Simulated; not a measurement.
# How the atoms sit in GdS

GdS in the cubic space group Fm3̄m; a = 5.524 Å. This is the relaxed structure, by PBEsol.

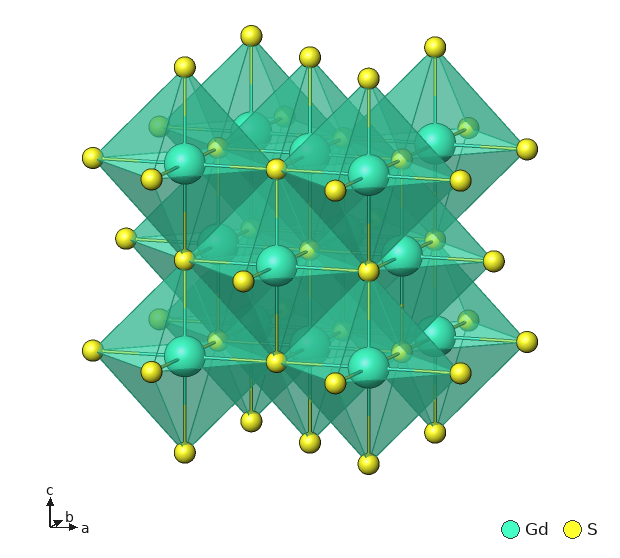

The Gd atoms sit inside the shaded polyhedra. Thin lines mark the conventional cell. Atoms beyond the cell are drawn where they complete the neighbours of those inside.

Around each Gd lie six S, at the corners of a regular octahedron, 2.76 Å away. The GdS₆ octahedra share edges and corners with one another. Each S is bound to six Gd. Taken together, the bonds run through the whole crystal in three dimensions.

With 4 formula units in a cell of 168.5 Å³ the density is 7.46 g/cm³. The structure is taken as given: this run doesn't tell whether it is the form that the compound takes at room conditions.

Cost of the run (cell relaxation, PBEsol, spin-polarised, GdS, 2 atoms, k-mesh 12×12×12, cutoff 420 eV): 32 s of wall time on 1 thread of Arm Neoverse V2, shared host.
